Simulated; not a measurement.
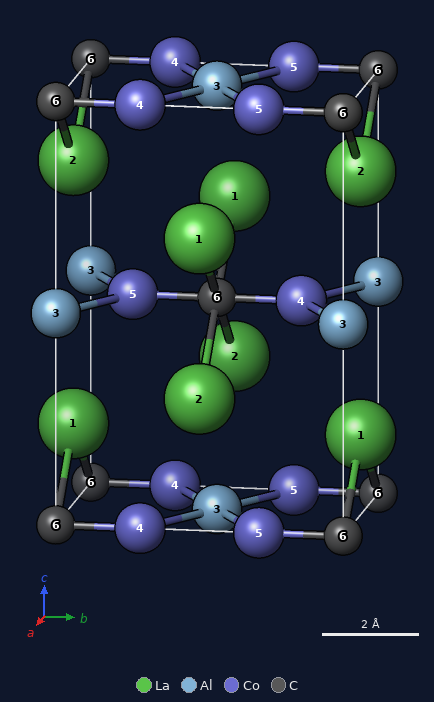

*The starting structure (ball-and-stick view of the cell 2 times as large as that of the calculation, set on its symmetry axes, seen slightly off an axis; atoms are numbered from 1 in the order of the input). An atom can appear more than once, as a periodic image.*

# Run report: La2AlCo2C, geometry relaxation (part 1 of 2)

The run: geometry relaxation of La2AlCo2C (Immm, 6 atoms in the cell). Method and program: DFT PBE, scalar-relativistic, plane waves, PAW, no spin polarisation.

The structure derives from an entry of the Crystallography Open Database. Figures and captions count atoms from 1; the log counts them from 0 in places.

### The program's output
```
Engine: dft, aarch64-unknown-linux-gnu
Pseudopotentials: kind: paw
Pseudopotential: La, paw, valence charge 11, recommended cutoff 420 eV (normal), La.paw
Pseudopotential: Al, paw, valence charge 3, recommended cutoff 420 eV (normal), Al.paw
Pseudopotential: Co, paw, valence charge 17, recommended cutoff 420 eV (normal), Co.paw
Pseudopotential: C, paw, valence charge 4, recommended cutoff 420 eV (normal), C.paw
Functional definition: PBE
  parameter kappa = 0.804
  parameter beta = 0.06672455060314922
  exchange = pbe_x(kappa = kappa, mu = beta*pi^2/3)
  correlation = pbe_c(beta = beta)
Crystal: 6 atoms, lattice volume = 117.484 Å³
Basis set: ecut = 420 eV, 2267 PW (Γ), exchange–correlation on 80×80×80 points (8 copies of the dense FFT grid, shifted against one another)
Bands: 38, of which v1, the nominal top of the filled ones, is band 32 counted from 1 (31 counted from 0)
Symmetry: 8 space group operations
Space group: Immm (ITA 71), of the structure as read, at distance tolerance 4.9e-5 Å
k-points: 171 of 1000
Non-local potential: La, projectors of the file, l = 0: 3, l = 1: 2, l = 2: 2, l = 3: 3
Non-local potential: Al, projectors of the file, l = 0: 2, l = 1: 2, l = 2: 1
Non-local potential: Co, projectors of the file, l = 0: 3, l = 1: 2, l = 2: 3, l = 3: 1
Non-local potential: C, projectors of the file, l = 0: 2, l = 1: 2, l = 2: 1
PAW form: soft (Blöchl's): semilocal exchange-correlation on the pseudo side does not see the compensation charge
PAW one-centre angular grid: La, 590 points (default); XC on 64 Gauss nodes
PAW one-centre angular grid: Al, 110 points (default); XC on 64 Gauss nodes
PAW one-centre angular grid: Co, 590 points (default); XC on 64 Gauss nodes
PAW one-centre angular grid: C, 110 points (default); XC on 64 Gauss nodes
Initial density: superposition of atomic densities (neutral atoms: chi_scale 0, normalization atom), corrected by the library's trained network
Initial wavefunctions: pseudopotential atomic-orbital guess
Functional: x = pbe(κ = 0.804, μ = 0.2195149727645171), c = pbe(β = 0.06672455060314922)
SCF iter   1: F=—  HF=-23543.024866 eV  |F-HF|=—  |Δ(HF+E_count)|=         —  Δρ=2.49e-3  dr2=5.66e-3  ethr=1.77e-3  ⟨swp⟩=6.4  Hψ=30040  notcnv=0
preconditioner: auto → Kerker (q_TF=auto, 2.459 Å⁻¹)  [metal: Δε(μ)=0.001 eV  Ē_g=7.600 eV  σ=0.050 eV  W_gap=0.02  n_scr=28 (ndim 8)  ℏωp=22.5 eV  f_vac=0.000  D(μ)=4.33/eV (n_scr^D=36)]
SCF iter   2: F=—  HF=-23543.025762 eV  |F-HF|=—  |Δ(HF+E_count)|=   8.96e-4  Δρ=1.36e-3  dr2=1.86e-3  ethr=8.99e-6  ⟨swp⟩=2.4  Hψ=13705  notcnv=0  defer=32
SCF iter   3: F=—  HF=-23543.025929 eV  |F-HF|=—  |Δ(HF+E_count)|=   1.67e-4  Δρ=3.97e-4  dr2=1.73e-4  ethr=2.96e-6  ⟨swp⟩=2.0  Hψ=8620  notcnv=0  defer=32
SCF iter   4: F=—  HF=-23543.025929 eV  |F-HF|=—  |Δ(HF+E_count)|=   6.11e-7  Δρ=1.51e-4  dr2=3.48e-5  ethr=2.74e-7  ⟨swp⟩=2.1  Hψ=9105  notcnv=0  defer=32
SCF iter   5: F=—  HF=-23543.025904 eV  |F-HF|=—  |Δ(HF+E_count)|=   2.44e-5  Δρ=6.67e-5  dr2=6.38e-6  ethr=5.53e-8  ⟨swp⟩=2.0  Hψ=10227  notcnv=0  defer=32
SCF iter   6: F=—  HF=-23543.025904 eV  |F-HF|=—  |Δ(HF+E_count)|=   2.08e-7  Δρ=2.87e-5  dr2=7.10e-7  ethr=1.01e-8  ⟨swp⟩=2.1  Hψ=8965  notcnv=0  defer=32
SCF iter   7: F=—  HF=-23543.025904 eV  |F-HF|=—  |Δ(HF+E_count)|=   3.10e-8  Δρ=1.12e-5  dr2=1.20e-7  ethr=1.13e-9  ⟨swp⟩=1.4  Hψ=6482  notcnv=0  defer=32
SCF iter   8: F=-23543.025904 eV  HF=-23543.025904 eV  |F-HF|=6.75e-9  |Δ(HF+E_count)|=   1.52e-8  Δρ=2.55e-6  dr2=1.00e-8  ethr=1.59e-10  ⟨swp⟩=12.5  Hψ=28975  notcnv=0
SCF 1 converged in 8 iterations: F = -23543.025904 eV  dr2 = 1.00e-8
  greatest PAW one-centre occupation: 1.000 electrons in one spin orbital (limit 2), on the Co atom at site 4 (counted from 0), in its partial waves of l = 0
relax step   1: F+E_penalty+E_count = -23543.02590388 eV  Δ(F+E_penalty+E_count) = +0.000e0 eV  max|allowed force component| = 4.930e-1 eV/Å  Δτ_max = 0.0000 Å  P = -2.093 GPa  Ω = 117.484 Å³  (8 SCF iters, dr2 threshold 1.00e-7 eV, accepted)
Crystal: 6 atoms, lattice volume = 113.264 Å³
Basis set: ecut = 420 eV, 2215 PW (Γ), exchange–correlation on 80×80×80 points (8 copies of the dense FFT grid, shifted against one another)
Initial density: handed on by an earlier stage of this run
Initial wavefunctions: those handed on with the density
iter 1 solved again at ethr=5.41e-5 eV; its pass at ethr=3.10e-3 eV (dr2=3.41e-2 eV) is discarded
SCF iter   1: F=—  HF=-23543.046479 eV  |F-HF|=—  |Δ(HF+E_count)|=         —  Δρ=6.17e-3  dr2=3.46e-2  ethr=5.41e-5  ⟨swp⟩=2.0  Hψ=44219  notcnv=0
preconditioner: auto → Kerker (q_TF=auto, 2.474 Å⁻¹)  [metal: Δε(μ)=0.006 eV  Ē_g=7.676 eV  σ=0.050 eV  W_gap=0.06  n_scr=28 (ndim 8)  ℏωp=22.9 eV  f_vac=0.000  D(μ)=3.79/eV (n_scr^D=28)]
SCF iter   2: F=—  HF=-23543.041765 eV  |F-HF|=—  |Δ(HF+E_count)|=   4.71e-3  Δρ=1.90e-3  dr2=6.64e-3  ethr=5.41e-5  ⟨swp⟩=1.5  Hψ=7332  notcnv=0
SCF iter   3: F=—  HF=-23543.040257 eV  |F-HF|=—  |Δ(HF+E_count)|=   1.51e-3  Δρ=6.56e-4  dr2=1.20e-3  ethr=1.05e-5  ⟨swp⟩=2.1  Hψ=9350  notcnv=0
SCF iter   4: F=—  HF=-23543.039965 eV  |F-HF|=—  |Δ(HF+E_count)|=   2.92e-4  Δρ=2.84e-4  dr2=1.05e-4  ethr=1.90e-6  ⟨swp⟩=2.0  Hψ=11284  notcnv=0
SCF iter   5: F=—  HF=-23543.039938 eV  |F-HF|=—  |Δ(HF+E_count)|=   2.68e-5  Δρ=1.05e-4  dr2=9.61e-6  ethr=1.67e-7  ⟨swp⟩=2.2  Hψ=10730  notcnv=0
SCF iter   6: F=—  HF=-23543.039938 eV  |F-HF|=—  |Δ(HF+E_count)|=   7.68e-8  Δρ=3.80e-5  dr2=8.43e-7  ethr=1.52e-8  ⟨swp⟩=2.2  Hψ=10259  notcnv=0
SCF iter   7: F=-23543.039938 eV  HF=-23543.039938 eV  |F-HF|=3.53e-10  |Δ(HF+E_count)|=   1.74e-7  Δρ=7.75e-6  dr2=5.41e-8  ethr=9.52e-10  ⟨swp⟩=9.9  Hψ=33587  notcnv=0
SCF 2 converged in 7 iterations: F = -23543.039938 eV  dr2 = 5.41e-8
relax step   2: F+E_penalty+E_count = -23543.03993787 eV  Δ(F+E_penalty+E_count) = -1.403e-2 eV  max|allowed force component| = 3.550e-1 eV/Å  Δτ_max = 0.0392 Å  P = +1.043 GPa  Ω = 113.264 Å³  energy of the carried Pulay correction = +2.425e-3 eV  (7 SCF iters, dr2 threshold 6.00e-7 eV, accepted)
Crystal: 6 atoms, lattice volume = 115.021 Å³
Basis set: ecut = 420 eV, 2243 PW (Γ), exchange–correlation on 80×80×80 points (8 copies of the dense FFT grid, shifted against one another)
iter 1 solved again at ethr=6.08e-6 eV; its pass at ethr=3.10e-3 eV (dr2=3.83e-3 eV) is discarded
SCF iter   1: F=—  HF=-23543.053867 eV  |F-HF|=—  |Δ(HF+E_count)|=         —  Δρ=1.90e-3  dr2=4.13e-3  ethr=6.08e-6  ⟨swp⟩=3.0  Hψ=42937  notcnv=0
preconditioner: auto → Kerker (q_TF=auto, 2.468 Å⁻¹)  [metal: Δε(μ)=0.005 eV  Ē_g=7.640 eV  σ=0.050 eV  W_gap=0.05  n_scr=28 (ndim 8)  ℏωp=22.7 eV  f_vac=0.000  D(μ)=3.80/eV (n_scr^D=28)]
SCF iter   2: F=—  HF=-23543.053061 eV  |F-HF|=—  |Δ(HF+E_count)|=   8.06e-4  Δρ=8.42e-4  dr2=1.48e-3  ethr=6.08e-6  ⟨swp⟩=1.7  Hψ=7648  notcnv=0
SCF iter   3: F=—  HF=-23543.052690 eV  |F-HF|=—  |Δ(HF+E_count)|=   3.70e-4  Δρ=2.40e-4  dr2=1.37e-4  ethr=2.35e-6  ⟨swp⟩=2.0  Hψ=8868  notcnv=0
SCF iter   4: F=—  HF=-23543.052640 eV  |F-HF|=—  |Δ(HF+E_count)|=   5.00e-5  Δρ=9.98e-5  dr2=1.21e-5  ethr=2.18e-7  ⟨swp⟩=2.1  Hψ=11719  notcnv=0
SCF iter   5: F=—  HF=-23543.052640 eV  |F-HF|=—  |Δ(HF+E_count)|=   3.48e-7  Δρ=6.01e-5  dr2=3.30e-6  ethr=1.92e-8  ⟨swp⟩=2.1  Hψ=9122  notcnv=0
SCF iter   6: F=-23543.052640 eV  HF=-23543.052640 eV  |F-HF|=3.06e-7  |Δ(HF+E_count)|=   1.04e-7  Δρ=1.84e-5  dr2=3.35e-7  ethr=9.52e-10  ⟨swp⟩=7.8  Hψ=32784  notcnv=0
SCF 3 converged in 6 iterations: F = -23543.052640 eV  dr2 = 3.35e-7
relax step   3: F+E_penalty+E_count = -23543.05263966 eV  Δ(F+E_penalty+E_count) = -1.270e-2 eV  max|allowed force component| = 2.674e-1 eV/Å  Δτ_max = 0.0103 Å  P = -0.186 GPa  Ω = 115.021 Å³  energy of the carried Pulay correction = +1.404e-3 eV  (6 SCF iters, dr2 threshold 6.00e-7 eV, accepted)
Crystal: 6 atoms, lattice volume = 115.115 Å³
iter 1 solved again at ethr=2.93e-5 eV; its pass at ethr=3.10e-3 eV (dr2=1.84e-2 eV) is discarded
SCF iter   1: F=—  HF=-23543.057727 eV  |F-HF|=—  |Δ(HF+E_count)|=         —  Δρ=3.15e-3  dr2=1.63e-2  ethr=2.93e-5  ⟨swp⟩=1.8  Hψ=31940  notcnv=0
preconditioner: auto → Kerker (q_TF=auto, 2.468 Å⁻¹)  [metal: Δε(μ)=0.006 eV  Ē_g=7.658 eV  σ=0.050 eV  W_gap=0.07  n_scr=28 (ndim 8)  ℏωp=22.7 eV  f_vac=0.000  D(μ)=4.03/eV (n_scr^D=32)]
SCF iter   2: F=—  HF=-23543.055803 eV  |F-HF|=—  |Δ(HF+E_count)|=   1.92e-3  Δρ=1.36e-3  dr2=3.82e-3  ethr=2.59e-5  ⟨swp⟩=2.0  Hψ=6834  notcnv=0
SCF iter   3: F=—  HF=-23543.055089 eV  |F-HF|=—  |Δ(HF+E_count)|=   7.14e-4  Δρ=2.60e-4  dr2=2.00e-4  ethr=6.06e-6  ⟨swp⟩=2.0  Hψ=11399  notcnv=0
SCF iter   4: F=—  HF=-23543.055026 eV  |F-HF|=—  |Δ(HF+E_count)|=   6.29e-5  Δρ=1.62e-4  dr2=2.67e-5  ethr=3.18e-7  ⟨swp⟩=2.0  Hψ=10169  notcnv=0
SCF iter   5: F=—  HF=-23543.055023 eV  |F-HF|=—  |Δ(HF+E_count)|=   2.59e-6  Δρ=4.66e-5  dr2=2.32e-6  ethr=4.23e-8  ⟨swp⟩=2.1  Hψ=9585  notcnv=0
SCF iter   6: F=-23543.055023 eV  HF=-23543.055023 eV  |F-HF|=9.43e-8  |Δ(HF+E_count)|=   2.45e-7  Δρ=1.12e-5  dr2=1.63e-7  ethr=9.52e-10  ⟨swp⟩=9.8  Hψ=35389  notcnv=0
SCF 4 converged in 6 iterations: F = -23543.055023 eV  dr2 = 1.63e-7
relax step   4: F+E_penalty+E_count = -23543.05502301 eV  Δ(F+E_penalty+E_count) = -2.383e-3 eV  max|allowed force component| = 1.072e-1 eV/Å  Δτ_max = 0.0178 Å  P = +0.065 GPa  Ω = 115.115 Å³  energy of the carried Pulay correction = +1.350e-3 eV  (6 SCF iters, dr2 threshold 6.00e-7 eV, accepted)
Crystal: 6 atoms, lattice volume = 115.065 Å³
iter 1 solved again at ethr=5.61e-6 eV; its pass at ethr=3.10e-3 eV (dr2=3.54e-3 eV) is discarded
SCF iter   1: F=—  HF=-23543.056841 eV  |F-HF|=—  |Δ(HF+E_count)|=         —  Δρ=1.21e-3  dr2=3.38e-3  ethr=5.61e-6  ⟨swp⟩=2.3  Hψ=36618  notcnv=0
preconditioner: auto → Kerker (q_TF=auto, 2.468 Å⁻¹)  [metal: Δε(μ)=0.007 eV  Ē_g=7.652 eV  σ=0.050 eV  W_gap=0.08  n_scr=28 (ndim 8)  ℏωp=22.7 eV  f_vac=0.000  D(μ)=3.79/eV (n_scr^D=28)]
SCF iter   2: F=—  HF=-23543.056397 eV  |F-HF|=—  |Δ(HF+E_count)|=   4.44e-4  Δρ=5.52e-4  dr2=8.42e-4  ethr=5.36e-6  ⟨swp⟩=2.0  Hψ=7549  notcnv=0
SCF iter   3: F=—  HF=-23543.056229 eV  |F-HF|=—  |Δ(HF+E_count)|=   1.67e-4  Δρ=1.17e-4  dr2=5.54e-5  ethr=1.34e-6  ⟨swp⟩=2.0  Hψ=9260  notcnv=0
SCF iter   4: F=—  HF=-23543.056191 eV  |F-HF|=—  |Δ(HF+E_count)|=   3.81e-5  Δρ=4.47e-5  dr2=1.88e-6  ethr=8.79e-8  ⟨swp⟩=2.0  Hψ=11788  notcnv=0
iter 5 did not close the SCF: its close was put off for the readings that it lacked (scf_convergence_deferred on its scf_iter line)
SCF iter   5: F=-23543.056191 eV  HF=-23543.056191 eV  |F-HF|=2.60e-7  |Δ(HF+E_count)|=   1.88e-7  Δρ=1.81e-5  dr2=3.71e-7  ethr=2.98e-9  ⟨swp⟩=2.0  Hψ=10234  notcnv=0
SCF iter   6: F=-23543.056191 eV  HF=-23543.056191 eV  |F-HF|=4.61e-8  |Δ(HF+E_count)|=   1.83e-8  Δρ=7.90e-6  dr2=5.57e-8  ethr=5.89e-10  ⟨swp⟩=6.3  Hψ=31989  notcnv=0
SCF 5 converged in 6 iterations: F = -23543.056191 eV  dr2 = 5.57e-8
relax step   5: F+E_penalty+E_count = -23543.05619087 eV  Δ(F+E_penalty+E_count) = -1.168e-3 eV  max|allowed force component| = 3.207e-3 eV/Å  Δτ_max = 0.0066 Å  P = +0.014 GPa  Ω = 115.065 Å³  energy of the carried Pulay correction = +1.379e-3 eV  (6 SCF iters, dr2 threshold 6.00e-7 eV, accepted)
Crystal: 6 atoms, lattice volume = 115.067 Å³
iter 1 solved again at ethr=8.25e-9 eV; its pass at ethr=3.10e-3 eV (dr2=5.20e-6 eV) is discarded
SCF iter   1: F=—  HF=-23543.056228 eV  |F-HF|=—  |Δ(HF+E_count)|=         —  Δρ=7.07e-5  dr2=5.43e-6  ethr=8.25e-9  ⟨swp⟩=3.0  Hψ=42022  notcnv=0
preconditioner: auto → Kerker (q_TF=auto, 2.468 Å⁻¹)  [metal: Δε(μ)=0.006 eV  Ē_g=7.655 eV  σ=0.050 eV  W_gap=0.07  n_scr=28 (ndim 8)  ℏωp=22.7 eV  f_vac=0.000  D(μ)=3.87/eV (n_scr^D=28)]
SCF iter   2: F=—  HF=-23543.056214 eV  |F-HF|=—  |Δ(HF+E_count)|=   1.39e-5  Δρ=3.56e-5  dr2=1.46e-6  ethr=8.25e-9  ⟨swp⟩=2.0  Hψ=8117  notcnv=0
SCF iter   3: F=—  HF=-23543.056214 eV  |F-HF|=—  |Δ(HF+E_count)|=   3.21e-7  Δρ=8.21e-6  dr2=1.09e-7  ethr=2.31e-9  ⟨swp⟩=2.1  Hψ=9638  notcnv=0
SCF iter   4: F=—  HF=-23543.056214 eV  |F-HF|=—  |Δ(HF+E_count)|=   1.90e-8  Δρ=4.92e-6  dr2=2.41e-8  ethr=1.73e-10  ⟨swp⟩=2.1  Hψ=11683  notcnv=0
iter 5 did not close the SCF: its close was put off for the readings that it lacked (scf_convergence_deferred on its scf_iter line)
SCF iter   5: F=-23543.056214 eV  HF=-23543.056214 eV  |F-HF|=2.58e-10  |Δ(HF+E_count)|=   1.75e-9  Δρ=9.13e-7  dr2=1.17e-9  ethr=3.82e-11  ⟨swp⟩=2.5  Hψ=9545  notcnv=0
SCF iter   6: F=-23543.056214 eV  HF=-23543.056214 eV  |F-HF|=1.09e-11  |Δ(HF+E_count)|=  2.91e-11  Δρ=2.58e-7  dr2=8.84e-11  ethr=1.86e-12  ⟨swp⟩=2.8  Hψ=22175  notcnv=0
SCF 6 converged in 6 iterations: F = -23543.056214 eV  dr2 = 8.84e-11
relax step   6: F+E_penalty+E_count = -23543.05621372 eV  Δ(F+E_penalty+E_count) = -2.284e-5 eV  max|allowed force component| = 6.896e-4 eV/Å  Δτ_max = 0.0004 Å  P = +0.006 GPa  Ω = 115.067 Å³  energy of the carried Pulay correction = +1.378e-3 eV  (6 SCF iters, dr2 threshold 1.35e-8 eV, accepted)
Initial wavefunctions: pseudopotential atomic-orbital guess (no wavefunctions were taken with the density)
iter 1 solved again at ethr=3.97e-7 eV; its pass at ethr=3.10e-3 eV (dr2=2.50e-4 eV) is discarded
SCF iter   1: F=—  HF=-23543.054978 eV  |F-HF|=—  |Δ(HF+E_count)|=         —  Δρ=7.63e-5  dr2=1.21e-6  ethr=3.97e-7  ⟨swp⟩=3.2  Hψ=49297  notcnv=0
preconditioner: auto → Kerker (q_TF=auto, 2.468 Å⁻¹)  [metal: Δε(μ)=0.006 eV  Ē_g=7.655 eV  σ=0.050 eV  W_gap=0.07  n_scr=28 (ndim 8)  ℏωp=22.7 eV  f_vac=0.000  D(μ)=3.86/eV (n_scr^D=28)]
SCF iter   2: F=—  HF=-23543.054966 eV  |F-HF|=—  |Δ(HF+E_count)|=   1.23e-5  Δρ=4.79e-5  dr2=7.68e-7  ethr=1.93e-9  ⟨swp⟩=2.9  Hψ=12186  notcnv=0
SCF iter   3: F=—  HF=-23543.054966 eV  |F-HF|=—  |Δ(HF+E_count)|=   5.25e-8  Δρ=1.35e-5  dr2=1.23e-7  ethr=1.22e-9  ⟨swp⟩=2.2  Hψ=10479  notcnv=0
SCF iter   4: F=—  HF=-23543.054966 eV  |F-HF|=—  |Δ(HF+E_count)|=   2.74e-9  Δρ=1.96e-6  dr2=3.79e-9  ethr=1.96e-10  ⟨swp⟩=2.1  Hψ=10614  notcnv=0
SCF iter   5: F=—  HF=-23543.054966 eV  |F-HF|=—  |Δ(HF+E_count)|=   1.10e-9  Δρ=1.42e-6  dr2=2.19e-9  ethr=6.02e-12  ⟨swp⟩=2.5  Hψ=11760  notcnv=0
SCF iter   6: F=-23543.054966 eV  HF=-23543.054966 eV  |F-HF|=1.09e-11  |Δ(HF+E_count)|=  9.09e-11  Δρ=1.18e-7  dr2=1.22e-11  ethr=1.00e-12  ⟨swp⟩=6.3  Hψ=32107  notcnv=0
SCF 7 converged in 6 iterations: F = -23543.054966 eV  dr2 = 1.22e-11
relax step   7: F+E_penalty+E_count = -23543.05496615 eV  Δ(F+E_penalty+E_count) = +1.248e-3 eV  max|allowed force component| = 1.043e-3 eV/Å  Δτ_max = 0.0000 Å  P = -0.009 GPa  Ω = 115.067 Å³  stress off target by 3.87e-2 GPa  SCF on the basis re-selected at this cell (its energy is not comparable with the rows above)  (6 SCF iters)
```

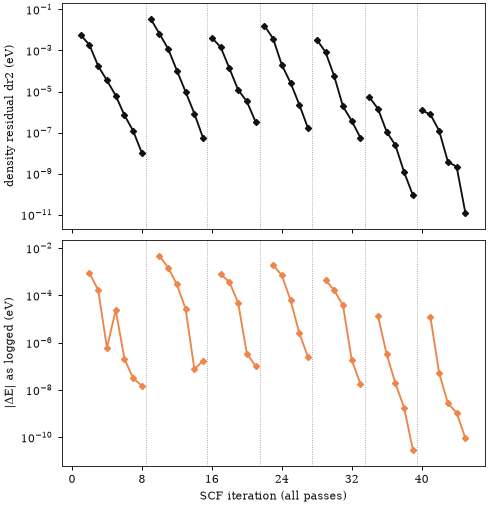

*Convergence of the self-consistent field: density residual dr2 and size of the energy change against the SCF iteration. The dotted lines part the SCF passes of the relaxation: geometry steps, rejected trials and re-solves on a re-selected basis.*

The 7 passes take 6 to 8 iterations each, 45 in all.

Timing: the PBE cell relaxation behind this (6 atoms in its input) needed 45 s of wall time on 8 threads of Arm Neoverse V2, with a peak memory of 1 GiB. Command: `dft run input.yaml --threads 8 --pin off --max-ram 14336MiB --backend cpu --events-out ev --progress --plain --runs-dir out`. The host was shared, so the time is rough. The program was a development build.
